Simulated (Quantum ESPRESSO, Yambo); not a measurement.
SiC (P6_3mc), treated twice.

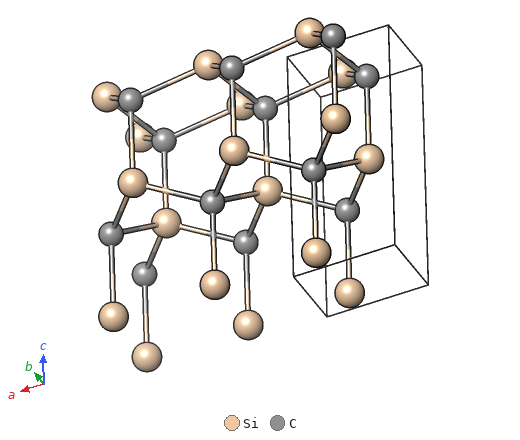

The structure (silicon light orange, carbon grey). 3×2×1 cells are drawn. Some periodic images of atoms are drawn too.

Symmetry: P6_3mc, No. 186, hexagonal system. Conventional cell: a = 3.074 Å, b = 3.074 Å, c = 5.045 Å, α = 90.00°, β = 90.00°, γ = 120.00°. Si has 4 C at 1.88 to 1.90 Å nearest. Nearest to C lie 4 Si at 1.88 to 1.90 Å. Farther neighbours are not listed.

```xyz
4
Lattice="3.0735 0.0000 0.0000 -1.5368 2.6617 0.0000 0.0000 0.0000 5.0452" Properties=species:S:1:pos:R:3 pbc="T T T"
Si    0.0000    1.7745    2.5206
Si    1.5368    0.8872    5.0432
C     0.0000    1.7745    4.4166
C     1.5368    0.8872    1.8940
```

The cell and positions are those that the Materials Project relaxed with its own functionals (PBE, PBE+U or r2SCAN), kept fixed.

The first (Yambo, G0W0 on PBE, norm-conserving files, 3×3×4 mesh, 180 bands, screening to 210.9 eV, Godby-Needs plasmon pole) moved the gap on the mesh from 2.28 eV to 2.99 eV.

What gap does the second give (Yambo, evGW0 on PBE, norm-conserving files, 3×3×4 mesh, 180 bands, screening to 210.9 eV, Godby-Needs plasmon pole, carried to self-consistency)?

3.08 eV, that is +0.09 eV from the first. Updating the levels in G widens the gap a little.

The 3×3×4 mesh is coarse for this cell, which bears on the long-range parts of exchange and screening.

Wall times in the study that this comes from, which may hold more runs than are used here (PBE, SiC, 4 atoms, cutoff 74 Ry), all on 4 MPI ranks of Arm Neoverse V1, shared host:

| program | run | k-mesh | bands | wall time |
| --- | --- | --- | --- | --- |
| Quantum ESPRESSO's pw.x | SCF | 6×6×4 | – | 5.4 s |
| Quantum ESPRESSO's pw.x | states at fixed density | 3×3×4 | 180 | 16 s |

Each time is that of one step. Some steps read the files of earlier runs, which need not all be listed here.

[Paths, hosts, dates, memory and timing lines, banners, echoed tables and standing remarks are left out of the program output.]

[Logs are printed without paths, hosts, clocks, repeated set-up lines and the standing remarks that a program may print on its own settings, such as how far it seeks lower states.]

[Runs of the session that timed out or met a known fault of the program may be left out.]

[Hosts, paths, dates, database ids (printed as entryN), source tags and the programs' standing remarks are cut or masked in the printed files.]

[This study's Quantum ESPRESSO runs used version 7.5.]
